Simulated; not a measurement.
# C₂H₃BOS: one molecule under many settings

How do the results and run time of C₂H₃BOS respond when the settings are drawn wide?

Computed with an electronic-structure code, Gaussian basis. Level: the settings change from run to run.

## Step 1: The geometry

The geometry comes from an earlier relaxation with PBE0-D4 in a triple-zeta def2 set; it is a stationary point, not always the lowest conformer.

SMILES `BC(=O)C=S`, 8 atoms, charge 0, spin multiplicity 1.

Atoms are counted from 1 here; the program's logs count them from 0.

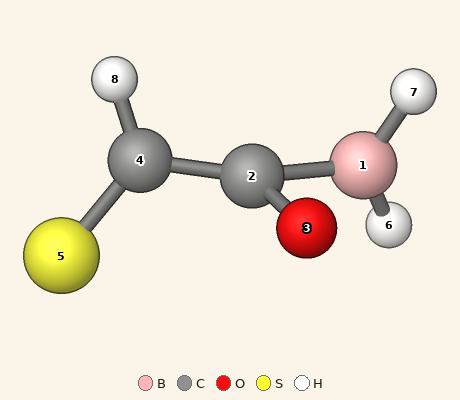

The geometry (boron pink, carbon grey, oxygen red, sulfur yellow, hydrogen white); atoms are numbered from 1 in the order of the file.

## Step 2: B2GP-PLYP/def2-TZVPP

This run has multiplicity 3, the search for lower states set to light.

in.yaml

```yaml
crystal:
  periodic: [false, false, false]
  atoms:
    - {symbol: B, position_ang: [0.577566, 1.137071, 0.650393]}
    - {symbol: C, position_ang: [-0.099633, -0.128193, 0.107508]}
    - {symbol: O, position_ang: [0.021939, -0.342011, 1.322542]}
    - {symbol: C, position_ang: [-0.645365, -0.996541, -0.915927]}
    - {symbol: S, position_ang: [0.093053, -2.366097, -1.317234]}
    - {symbol: H, position_ang: [1.767363, 1.180402, 0.603454]}
    - {symbol: H, position_ang: [-0.117613, 2.057414, 0.953663]}
    - {symbol: H, position_ang: [-1.505208, -0.598944, -1.460199]}
basis:
  gaussian: {orbitals: def2-TZVPP}
magnetization: {spin_polarized: true, initial_magnetization: 2}
hamiltonian: {xc: {name: B2GP-PLYP}}
scf: {lower_state_search: light}
output: {forces: true}
```

Launch:

```
dft run in.yaml --threads 2 --pin off --events-out ev --progress --plain --max-ram 4352MiB
```

Output, shortened:

```text
Functional definition: B2GP-PLYP
  name "B2GP-PLYP"
  cite "Karton, Tarnopolsky, Lamère, Schatz & Martin, J. Phys. Chem. A 112, 12868 (2008) doi:10.1021/jp801805p"
  cite "Becke, Phys. Rev. A 38, 3098 (1988) doi:10.1103/PhysRevA.38.3098"
  cite "Lee, Yang & Parr, Phys. Rev. B 37, 785 (1988) doi:10.1103/PhysRevB.37.785"
[...]
1256 factors; integrals over basis functions are off by at most 1.0e-3 eV
[...]
mean field -15661.32120340 eV, -575.5429386002 hartree, gradient 7.5e-6 eV, S^2 2.021474; 2 other end points of the search recorded, 0 dependent functions left out
9 core orbitals not correlated: weight in the atoms' cores, before any rotation towards them, 1.000 or more for the frozen orbitals, at most 0.000 for the correlated occupied ones
reference -15661.32132541 eV, -575.5429430840 hartree; 14, 12 occupied and 185, 187 virtual orbitals, 1256 factors
second order -24.67926626 eV of doubles, -0.00000000 eV of singles
[...]
Total energy: -15670.20586127 eV, -575.8694437545 hartree
Atom 0 at     0.577566     1.137071     0.650393 Å, force    -0.216391     0.415184    -0.134073 eV/Å
Atom 1 at    -0.099633    -0.128193     0.107508 Å, force    -0.481005     0.394057    -0.769321 eV/Å
Atom 2 at     0.021939    -0.342011     1.322542 Å, force     0.474807    -0.654184     0.758938 eV/Å
Atom 3 at    -0.645365    -0.996541    -0.915927 Å, force    -1.159621     2.283920     0.742414 eV/Å
Atom 4 at     0.093053    -2.366097    -1.317234 Å, force     0.831884    -2.241030    -0.531038 eV/Å
Atom 5 at     1.767363     1.180402     0.603454 Å, force    -0.145364     0.021756     0.028309 eV/Å
Atom 6 at    -0.117613     2.057414     0.953663 Å, force     0.176982    -0.108438     0.032283 eV/Å
Atom 7 at    -1.505208    -0.598944    -1.460199 Å, force     0.518708    -0.111266    -0.127512 eV/Å
Dipole moment:    -0.229128    -0.325180    -0.501243 e Å
```

Run time: 28 s. Hardware: 2 threads of AMD EPYC 7B13, shared host; peak memory 1 GiB.

Largest force 2.667 eV/Å, dipole 3.07 D, ⟨S²⟩ 2.021.

## Step 3: HF/def2-mTZVPP

Options: coordinates scaled by 0.92, density fitting with def2-universal-jkfit, a grid of angular degree 11, high accuracy.

in.yaml

```yaml
crystal:
  periodic: [false, false, false]
  atoms:
    - {symbol: B, position_ang: [0.531361, 1.046106, 0.598361]}
    - {symbol: C, position_ang: [-0.091663, -0.117938, 0.098908]}
    - {symbol: O, position_ang: [0.020184, -0.314650, 1.216738]}
    - {symbol: C, position_ang: [-0.593736, -0.916818, -0.842653]}
    - {symbol: S, position_ang: [0.085609, -2.176809, -1.211855]}
    - {symbol: H, position_ang: [1.625974, 1.085969, 0.555178]}
    - {symbol: H, position_ang: [-0.108204, 1.892821, 0.877370]}
    - {symbol: H, position_ang: [-1.384792, -0.551028, -1.343383]}
basis:
  gaussian: {orbitals: def2-mTZVPP, fitting: {mean_field: def2-universal-jkfit}, final_grid: {core_spheres: 5, valence_spheres: 4, degree: 11}}
hamiltonian: {xc: {name: HF}}
accuracy: high
```

Same command.

Output:

```text
Functional definition: HF
  name "HF"
  cite "Fock, Z. Phys. 61, 126 (1930) doi:10.1007/BF01340294"
  parent pbe
  exchange = exact_x
  correlation = 0
484 factors; integrals over basis functions are off by at most 8.8e-1 eV
mean field evaluation 1: about -15629.6382 eV, gradient 3.0e1 eV
mean field evaluation 2: about -15631.4848 eV, gradient 1.6e1 eV
mean field evaluation 4: about -15632.0058 eV, gradient 1.0e0 eV
mean field evaluation 8: about -15632.0122 eV, gradient 4.5e-8 eV
mean field -15632.01222953 eV, -574.4658536767 hartree, gradient 4.5e-8 eV, S^2 0.000000; 0 other end points of the search recorded, 0 dependent functions left out
reference -15632.01222953 eV, -574.4658536767 hartree; 22, 22 occupied and 101, 101 virtual orbitals, 484 factors
Total energy: -15632.01222953 eV, -574.4658536767 hartree
```

Run time: 0.6 s. Hardware: 2 threads of AMD EPYC 7B13, shared host.

## Step 4: r2SCAN0/pcseg-2

Options: multiplicity 3, a grid of angular degree 23, D3(BJ) dispersion, high accuracy.

in.yaml

```yaml
crystal:
  periodic: [false, false, false]
  atoms:
    - {symbol: B, position_ang: [0.577566, 1.137071, 0.650393]}
    - {symbol: C, position_ang: [-0.099633, -0.128193, 0.107508]}
    - {symbol: O, position_ang: [0.021939, -0.342011, 1.322542]}
    - {symbol: C, position_ang: [-0.645365, -0.996541, -0.915927]}
    - {symbol: S, position_ang: [0.093053, -2.366097, -1.317234]}
    - {symbol: H, position_ang: [1.767363, 1.180402, 0.603454]}
    - {symbol: H, position_ang: [-0.117613, 2.057414, 0.953663]}
    - {symbol: H, position_ang: [-1.505208, -0.598944, -1.460199]}
basis:
  gaussian: {orbitals: pcseg-2, final_grid: {core_spheres: 8, valence_spheres: 7, degree: 23}}
magnetization: {spin_polarized: true, initial_magnetization: 2}
hamiltonian: {xc: {name: r2SCAN0}, dispersion: d3bj}
accuracy: high
output: {forces: true}
```

Launched as before.

Output, shortened:

```text
Warning: the engine holds no damping parameters fitted to this dispersion correction and functional, so the run takes those fitted to r2scan0 beside the three-body term, which d3bj leaves out (hamiltonian.dispersion, under Limitations)
Functional definition: r2SCAN0
  name "r2SCAN0"
  cite "Bursch, Neugebauer, Ehlert & Grimme, J. Chem. Phys. 156, 134105 (2022) doi:10.1063/5.0086040"
  cite "Furness, Kaplan, Ning, Perdew & Sun, J. Phys. Chem. Lett. 11, 8208 (2020) doi:10.1021/acs.jpclett.0c02405"
  cite "Furness, Kaplan, Ning, Perdew & Sun, J. Phys. Chem. Lett. 11, 9248 (2020) doi:10.1021/acs.jpclett.0c03077"
  parent r2scan
[...]
3495 factors; integrals over basis functions are off by at most 3.9e-9 eV
[...]
mean field -15675.68380167 eV, -576.0707543514 hartree, gradient 6.1e-8 eV, S^2 2.015447; 2 other end points of the search recorded, 0 dependent functions left out
[...]
reference -15675.68380525 eV, -576.0707544830 hartree; 23, 21 occupied and 173, 175 virtual orbitals, 3495 factors
Total energy: -15675.73793135 eV, -576.0727435802 hartree
Atom 0 at     0.577566     1.137071     0.650393 Å, force    -0.363160     0.109999    -0.040930 eV/Å
Atom 1 at    -0.099633    -0.128193     0.107508 Å, force    -0.487734     0.214012    -0.187255 eV/Å
Atom 2 at     0.021939    -0.342011     1.322542 Å, force     0.507808    -0.340222    -0.031896 eV/Å
Atom 3 at    -0.645365    -0.996541    -0.915927 Å, force    -1.031563     2.371961     0.829549 eV/Å
Atom 4 at     0.093053    -2.366097    -1.317234 Å, force     0.799908    -2.202753    -0.492406 eV/Å
Atom 5 at     1.767363     1.180402     0.603454 Å, force    -0.100431     0.007097    -0.001858 eV/Å
Atom 6 at    -0.117613     2.057414     0.953663 Å, force     0.135988    -0.074207     0.023677 eV/Å
Atom 7 at    -1.505208    -0.598944    -1.460199 Å, force     0.539185    -0.085887    -0.098880 eV/Å
Dipole moment:    -0.236269    -0.268466    -0.497608 e Å
```

It took 23 s on 2 threads of AMD EPYC 7B13, shared host; peak memory 1.2 GiB.

Largest force 2.716 eV/Å, dipole 2.94 D, ⟨S²⟩ 2.015.

## Step 5: PBE/def2-TZVP

Set apart from the defaults: high accuracy.

Changes to in.yaml since step 4:

```diff
@@ -12,5 +12,4 @@
 basis:
-  gaussian: {orbitals: pcseg-2, final_grid: {core_spheres: 8, valence_spheres: 7, degree: 23}}
-magnetization: {spin_polarized: true, initial_magnetization: 2}
-hamiltonian: {xc: {name: r2SCAN0}, dispersion: d3bj}
+  gaussian: {orbitals: def2-TZVP}
+hamiltonian: {xc: {name: PBE}}
 accuracy: high
```

Launched as before.

Output, shortened:

```text
Functional definition: PBE
  name "PBE"
  cite "Perdew, Burke & Ernzerhof, Phys. Rev. Lett. 77, 3865 (1996) doi:10.1103/PhysRevLett.77.3865"
  parent pbe
[...]
3139 factors; integrals over basis functions are off by at most 3.7e-9 eV
[...]
mean field -15670.97592589 eV, -575.8977431074 hartree, gradient 5.2e-8 eV, S^2 0.000000; 0 other end points of the search recorded, 0 dependent functions left out
[...]
reference -15670.97592969 eV, -575.8977432471 hartree; 22, 22 occupied and 157, 157 virtual orbitals, 3139 factors
Total energy: -15670.97592969 eV, -575.8977432471 hartree
Atom 0 at     0.577566     1.137071     0.650393 Å, force     0.099467     0.182233    -0.018671 eV/Å
Atom 1 at    -0.099633    -0.128193     0.107508 Å, force    -0.216720     0.001228    -1.085473 eV/Å
Atom 2 at     0.021939    -0.342011     1.322542 Å, force     0.091780    -0.290202     1.249934 eV/Å
Atom 3 at    -0.645365    -0.996541    -0.915927 Å, force    -0.197320     0.488467     0.201090 eV/Å
Atom 4 at     0.093053    -2.366097    -1.317234 Å, force     0.381988    -0.649466    -0.198175 eV/Å
Atom 5 at     1.767363     1.180402     0.603454 Å, force     0.159548     0.009096    -0.019557 eV/Å
Atom 6 at    -0.117613     2.057414     0.953663 Å, force    -0.094883     0.129472     0.026386 eV/Å
Atom 7 at    -1.505208    -0.598944    -1.460199 Å, force    -0.223860     0.129173    -0.155533 eV/Å
Dipole moment:    -0.292571    -0.038251    -0.279827 e Å
```

Run time: 11 s. Hardware: 2 threads of AMD EPYC 7B13, shared host; peak memory 0.73 GiB.

Largest force 1.286 eV/Å, dipole 1.95 D.

## Step 6: r2SCAN50/aug-cc-pVDZ

Set apart from the defaults: atoms shaken by 0.15 Å.

in.yaml

```yaml
crystal:
  periodic: [false, false, false]
  atoms:
    - {symbol: B, position_ang: [0.318161, 1.091905, 1.003827]}
    - {symbol: C, position_ang: [0.112336, -0.046914, 0.153502]}
    - {symbol: O, position_ang: [0.043894, -0.259562, 1.493572]}
    - {symbol: C, position_ang: [-0.668279, -1.037746, -0.992321]}
    - {symbol: S, position_ang: [0.007382, -2.478075, -1.403583]}
    - {symbol: H, position_ang: [1.568682, 1.276951, 0.744798]}
    - {symbol: H, position_ang: [-0.079827, 2.268396, 1.050228]}
    - {symbol: H, position_ang: [-1.344013, -0.678281, -1.542104]}
basis:
  gaussian: {orbitals: aug-cc-pVDZ}
hamiltonian: {xc: {name: r2SCAN50}}
```

Launched as before.

Output, shortened:

```text
Functional definition: r2SCAN50
  name "r2SCAN50"
  cite "Bursch, Neugebauer, Ehlert & Grimme, J. Chem. Phys. 156, 134105 (2022) doi:10.1063/5.0086040"
  cite "Furness, Kaplan, Ning, Perdew & Sun, J. Phys. Chem. Lett. 11, 8208 (2020) doi:10.1021/acs.jpclett.0c02405"
  cite "Furness, Kaplan, Ning, Perdew & Sun, J. Phys. Chem. Lett. 11, 9248 (2020) doi:10.1021/acs.jpclett.0c03077"
  parent r2scan
[...]
1538 factors; their error is unknown
[...]
mean field -15671.66035825 eV, -575.9228955327 hartree, gradient 4.2e-5 eV, S^2 0.000000; 0 other end points of the search recorded, 0 dependent functions left out
reference -15671.66037701 eV, -575.9228962223 hartree; 22, 22 occupied and 124, 124 virtual orbitals, 1538 factors
Total energy: -15671.66037701 eV, -575.9228962223 hartree
```

Wall time 4.5 s (2 threads of AMD EPYC 7B13, shared host).

(Part 1 of 2 ends here.)
